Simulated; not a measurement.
CH$_{3}$OSi (charge +1): single-point calculation

The run: single-point calculation of CH$_{3}$OSi, charge +1. Method and program: RKS r2SCAN-D4/def2-TZVPP.

The geometry comes from this level: PBE0-D4/def2-TZVP.

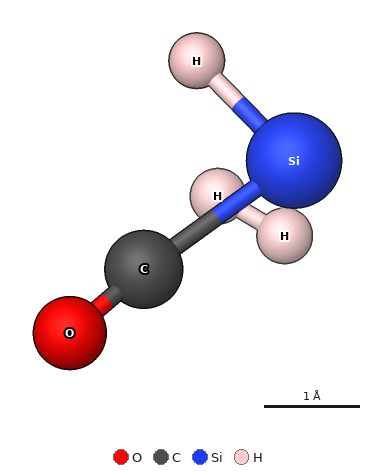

Fig. 1: The structure (ball-and-stick view, seen at a tilt).

### Input
```yaml
crystal:
  periodic: [false, false, false]
  atoms:
    - {symbol: O, position_ang: [-2.408044, 0.070777, 0.007812]}
    - {symbol: C, position_ang: [-1.309455, -0.116173, -0.003591]}
    - {symbol: Si, position_ang: [0.666174, -0.217140, 0.291437]}
    - {symbol: H, position_ang: [0.251698, -1.655815, -0.797277]}
    - {symbol: H, position_ang: [0.771099, 0.156348, -1.168697]}
    - {symbol: H, position_ang: [0.438390, -1.945382, -0.056284]}
basis:
  gaussian: {orbitals: def2-TZVPP}
total_charge: 1
hamiltonian: {xc: r2scan, dispersion: d4}
```

Machine: 2 threads of Arm Neoverse V2, 23 GiB of memory available, shared host.

Command:
```bash
dft run in.yaml --threads 2 --pin off --events-out ev --progress --plain --max-ram 4352MiB
```

### What the program printed
```
Functional definition: r2SCAN
  name "r2SCAN"
  cite "Furness, Kaplan, Ning, Perdew & Sun, J. Phys. Chem. Lett. 11, 8208 (2020) doi:10.1021/acs.jpclett.0c02405"
  cite "Furness, Kaplan, Ning, Perdew & Sun, J. Phys. Chem. Lett. 11, 9248 (2020) doi:10.1021/acs.jpclett.0c03077"
  parent r2scan
  parameter k0 = 0.174
  parameter k1 = 0.065
  parameter a1 = 4.9479
  exchange = r2scan_x(k0 = k0, k1 = k1, a1 = a1)
  correlation = r2scan_c
796 factors; their error is unknown
mean field evaluation 1: about -10977.6111 eV, gradient 9.5e1 eV
mean field evaluation 2: about -10587.1178 eV, gradient 2.4e2 eV
mean field evaluation 4: about -10994.3289 eV, gradient 5.1e1 eV
mean field evaluation 8: about -10999.1005 eV, gradient 3.2e-1 eV
mean field evaluation 16: about -10999.0831 eV, gradient 8.8e-5 eV
mean field -10999.08309124 eV, -404.2088481569 hartree, gradient 3.1e-5 eV, S^2 0.000000; 0 other end points of the search recorded, 0 dependent functions left out
reference -10999.08310076 eV, -404.2088485068 hartree; 15, 15 occupied and 131, 131 virtual orbitals, 796 factors
Total energy: -10999.10074547 eV, -404.2094969377 hartree
```

### Summary

| quantity | value |
| --- | --- |
| outcome | converged |
| total energy | −10999.1007 eV |
| mean-field energy | −10999.0831 eV |
| dispersion energy | −0.0176 eV |
| SCF solution under orbital rotations | stable |
| wall time | 2.2 s (CPU time 4 s) |
| peak memory | 0.15 GiB |
